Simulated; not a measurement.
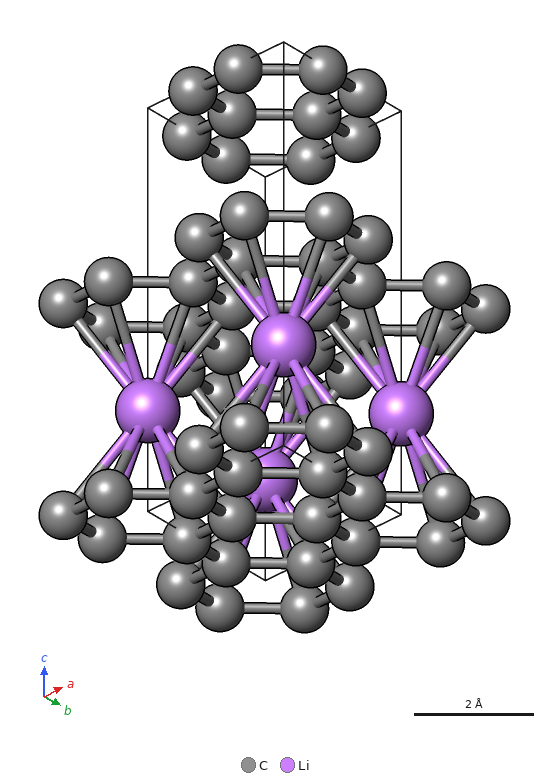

The structure (ball-and-stick view of the cell of the calculation, seen at an oblique angle; bonded neighbours outside the cell are drawn too). An atom can appear more than once, as a periodic image.

**LiC₁₂: single-point calculation**

The run: single-point calculation of LiC₁₂ (defect cell, 13 atoms in the cell). Method and program: DFT, PBE, dispersion d3bj, plane waves, PAW, no spin polarisation.

The structure derives from a Materials Project entry.

## The input
```yaml
crystal:
  lattice:
    - [3.6971072155, -2.1345258462, 0.0]
    - [1.0e-10, 4.2690516922, 0.0]
    - [0.0, 0.0, 7.1348525476]
  atoms:
    - { symbol: C, position: [0.0, 0.3332465948, -0.0125505417] }
    - { symbol: C, position: [0.0, 0.3332465948, 0.5125505417] }
    - { symbol: C, position: [0.6667534052, 0.6667534052, -0.0125505417] }
    - { symbol: C, position: [0.6667534052, 0.6667534052, 0.5125505417] }
    - { symbol: C, position: [0.3332465948, 0.0, -0.0125505417] }
    - { symbol: C, position: [0.3332465948, 0.0, 0.5125505417] }
    - { symbol: C, position: [0.3332465948, 0.3332465948, -0.0125505417] }
    - { symbol: C, position: [0.3332465948, 0.3332465948, 0.5125505417] }
    - { symbol: C, position: [0.0, 0.6667534052, -0.0125505417] }
    - { symbol: C, position: [0.0, 0.6667534052, 0.5125505417] }
    - { symbol: C, position: [0.6667534052, 0.0, -0.0125505417] }
    - { symbol: C, position: [0.6667534052, 0.0, 0.5125505417] }
    - { symbol: Li, position: [0.0, 0.0, 0.25] }
basis:
  ecutwfc: 420
  xc_grid: 2
kpoints:
  mp_grid: { grid: [7, 7, 4], shift: [0.0, 0.0, 0.5] }
hamiltonian:
  xc: pbe
  dispersion: d3bj
scf:
  occupations: { method: gaussian, width: 0.1 }
  mixing: { preconditioner: none }
output:
  forces: true
  eigenvalues: true
```

Run on 4 threads of Arm Neoverse N1, 16 GiB of memory available, shared host.

Command:
```bash
dft run input.yaml --threads 4 --pin off --max-ram 8192MiB --backend cpu --events-out ev --progress --plain --runs-dir out
```

## Output
```
Engine: dft, aarch64-unknown-linux-gnu
Pseudopotentials: kind: paw
Pseudopotential: C, paw, valence charge 4, recommended cutoff 420 eV (normal), C.paw
Pseudopotential: Li, paw, valence charge 3, recommended cutoff 420 eV (normal), Li.paw
Functional definition: PBE
  parameter kappa = 0.804
  parameter beta = 0.06672455060314922
  exchange = pbe_x(kappa = kappa, mu = beta*pi^2/3)
  correlation = pbe_c(beta = beta)
Crystal: 13 atoms, lattice volume = 112.610 Å³
Basis set: ecut = 420 eV, 2201 PW (Γ), exchange–correlation on 60×60×96 points (8 copies of the dense FFT grid, shifted against one another)
Bands: 39, of which v1, the nominal top of the filled ones, is band 26 counted from 1 (25 counted from 0)
Symmetry: 24 space group operations
Space group: P6/mmm (ITA 191), of the structure as read, at distance tolerance 4.8e-5 Å
k-points: 16 of 196
Non-local potential: C, projectors of the file, l = 0: 2, l = 1: 2, l = 2: 1
Non-local potential: Li, projectors of the file, l = 0: 3, l = 1: 2, l = 2: 1
PAW form: soft (Blöchl's): semilocal exchange-correlation on the pseudo side does not see the compensation charge
PAW one-centre angular grid: C, 110 points (default); XC on 64 Gauss nodes
PAW one-centre angular grid: Li, 110 points (default); XC on 64 Gauss nodes
Initial density: superposition of atomic densities (neutral atoms: chi_scale 0, normalization atom), corrected by the library's trained network
Initial wavefunctions: pseudopotential atomic-orbital guess
Functional: x = pbe(κ = 0.804, μ = 0.2195149727645171), c = pbe(β = 0.06672455060314922)
SCF iter   1: F=—  HF=-3217.769786 eV  |F-HF|=—  |Δ(HF+E_count)|=         —  Δρ=4.10e-3  dr2=5.40e-2  ethr=1.77e-3  ⟨swp⟩=8.2  Hψ=3262  notcnv=0  defer=19
SCF iter   2: F=—  HF=-3217.765896 eV  |F-HF|=—  |Δ(HF+E_count)|=   3.89e-3  Δρ=2.14e-3  dr2=2.17e-2  ethr=1.06e-4  ⟨swp⟩=2.2  Hψ=1101  notcnv=0  defer=103
SCF iter   3: F=—  HF=-3217.761124 eV  |F-HF|=—  |Δ(HF+E_count)|=   4.77e-3  Δρ=1.10e-3  dr2=8.56e-4  ethr=4.25e-5  ⟨swp⟩=2.0  Hψ=752  notcnv=0  defer=103
SCF iter   4: F=—  HF=-3217.762411 eV  |F-HF|=—  |Δ(HF+E_count)|=   1.29e-3  Δρ=2.57e-4  dr2=4.00e-5  ethr=1.68e-6  ⟨swp⟩=2.1  Hψ=869  notcnv=0  defer=103
SCF iter   5: F=—  HF=-3217.762330 eV  |F-HF|=—  |Δ(HF+E_count)|=   8.11e-5  Δρ=4.02e-5  dr2=1.36e-6  ethr=7.85e-8  ⟨swp⟩=2.0  Hψ=1004  notcnv=0  defer=81
SCF iter   6: F=-3217.762334 eV  HF=-3217.762334 eV  |F-HF|=8.91e-8  |Δ(HF+E_count)|=   4.17e-6  Δρ=6.33e-6  dr2=2.80e-8  ethr=1.96e-10  ⟨swp⟩=15.6  Hψ=3941  notcnv=0
SCF 1 converged in 6 iterations: F = -3217.762334 eV  dr2 = 2.80e-8
  greatest PAW one-centre occupation: 1.000 electrons in one spin orbital (limit 2), on the Li atom at site 12 (counted from 0), in its partial waves of l = 0
```

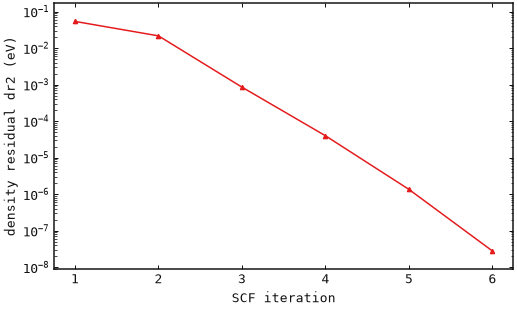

Convergence of the self-consistent field: density residual dr2 against the SCF iteration. The residual falls at every step.

```
SCF converged after 6 iterations
Free energy (F): -3217.762334 eV
Harris-Foulkes:  -3217.762334 eV  (|F-HF|=8.91e-8)
Internal energy: -3217.750858 eV  (E = F + TS)
E sigma→0 (E₀):  -3217.756596 eV
Entropy (-TS):   -0.011477 eV (-0.883 meV/atom)
Fermi energy:    8.187675 eV
--- Per-component energies (eV) ---
  E_band       = -171.482691
  E_kinetic    = 1123.602874
  E_local      = -2006.860042  (includes V_loc(G=0)·N_el)
  E_nonlocal   = 294.357926
  E_hartree    = 622.314261
  E_xc         = -590.449459
  E_vxc        = -732.049056  (∫ρ·V_xc dr)
  E_paw        = -1213.756262  (= ΣΔE_a)
  E_vpaw       = -95.162735  (= ΣTr[D̂ρ^β])
  E_aug_tail   = 0.000093  (compensation charges beyond the density's cutoff)
  E_ewald      = -1445.244488
  E_disp       = -1.715761  (pairwise vdW)
  E_smearing   = -0.011477  (= −TS)
  E_closure    = -0.000000  (closes the sum)
  Σ components = -3217.762334   (vs F -3217.762334, Δ=0.00e0)
--- Forces (eV/Å), atoms counted from 1 ---
  atom   1  C      0.00000000     0.00587448     0.00120450
  atom   2  C      0.00000000     0.00587448    -0.00120450
  atom   3  C     -0.00508745    -0.00293724     0.00120450
  atom   4  C     -0.00508745    -0.00293724    -0.00120450
  atom   5  C      0.00508745    -0.00293724     0.00120450
  atom   6  C      0.00508745    -0.00293724    -0.00120450
  atom   7  C      0.00508745     0.00293724     0.00120450
  atom   8  C      0.00508745     0.00293724    -0.00120450
  atom   9  C     -0.00000000    -0.00587448     0.00120450
  atom  10  C     -0.00000000    -0.00587448    -0.00120450
  atom  11  C     -0.00508745     0.00293724     0.00120450
  atom  12  C     -0.00508745     0.00293724    -0.00120450
  atom  13  Li     0.00000000     0.00000000     0.00000000
  max |Σ_I F_I| component: 3.30e-17 eV/Å
--- Band table (eV; the first three rows and the last of 16) ---
  k-point 0: bands = ["-39.5636", "-12.5310", "-12.3657", "-5.6279", "-5.6279", "-5.4955", "-5.4955", "-5.4699", "-5.4699", "-5.3511", "-5.3511", "-3.5800", "-3.5360", "-3.4245", "-3.3409", "-1.3540", "-0.0406", "4.1291", "4.1291", "4.1512", "4.1512", "6.1757", "6.1757", "6.5772", "6.5772", "7.3330", "7.3330", "7.5413", "7.5413", "10.4332", "15.3772", "15.3772", "15.4898", "15.4898", "15.5931", "16.1090", "16.6042", "16.6818", "16.6818"]
  k-point 1: bands = ["-39.5637", "-12.4995", "-12.3995", "-5.5907", "-5.5907", "-5.5342", "-5.5342", "-5.4412", "-5.4412", "-5.3809", "-5.3809", "-3.5998", "-3.5170", "-3.4049", "-3.3610", "-1.0467", "-0.4304", "4.1341", "4.1341", "4.1457", "4.1457", "6.4753", "6.4753", "6.8240", "6.8240", "6.9605", "6.9605", "7.2477", "7.2477", "11.4104", "13.8617", "15.4139", "15.4139", "15.4605", "15.4605", "16.3851", "16.6442", "17.1613", "17.1613"]
  k-point 2: bands = ["-39.5636", "-12.3694", "-12.2053", "-7.0086", "-6.8767", "-6.3831", "-6.2455", "-5.4487", "-5.3450", "-4.4469", "-4.3359", "-2.8197", "-2.7612", "-2.4481", "-2.3770", "-1.1607", "0.1484", "3.4935", "3.5233", "3.7729", "3.7990", "4.8191", "5.1897", "5.9521", "6.2975", "7.4451", "7.9252", "8.4939", "8.9169", "10.6016", "15.4599", "15.5761", "15.7767", "15.9467", "16.0484", "16.1235", "16.4527", "16.6108", "17.1328"]
  k-point 15: bands = ["-39.5635", "-10.5833", "-10.4956", "-9.5298", "-9.4461", "-9.4284", "-9.3513", "-3.1560", "-3.1187", "-3.1113", "-3.0665", "-1.2652", "-1.2269", "0.9559", "0.9955", "1.0387", "1.0581", "1.2229", "1.7481", "1.7575", "1.7670", "2.3981", "2.4504", "2.9207", "2.9911", "10.8955", "10.9883", "11.3353", "11.4002", "13.0273", "13.0574", "13.4010", "13.9866", "14.6362", "14.7626", "14.9333", "14.9420", "15.0528", "15.0678"]
```

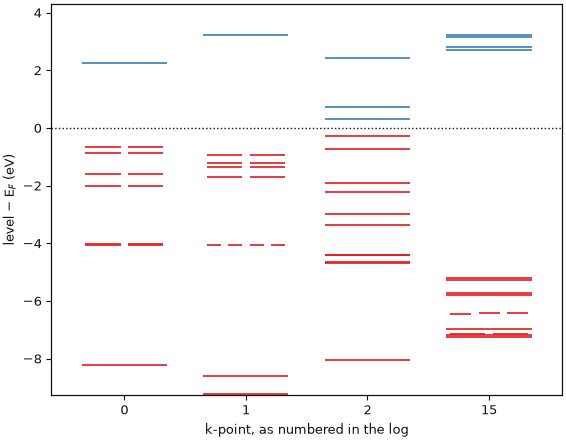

Kohn–Sham levels near the Fermi level (dotted) at the few k-points that the log prints; levels within 0.02 eV of each other stand side by side. The system is metallic on the full mesh.

## Key numbers

```csv
quantity,value
outcome,converged
electrons treated,51
free energy,−3217.7623 eV
Fermi energy,8.188 eV
gap on the k-point mesh,none (metallic)
largest force (length of the vector),0.006 eV/Å
wall time,2 s (CPU time 7.4 s)
peak memory,0.42 GiB
```

Settings chosen away from the usual ones: scf.mixing.preconditioner set to none.
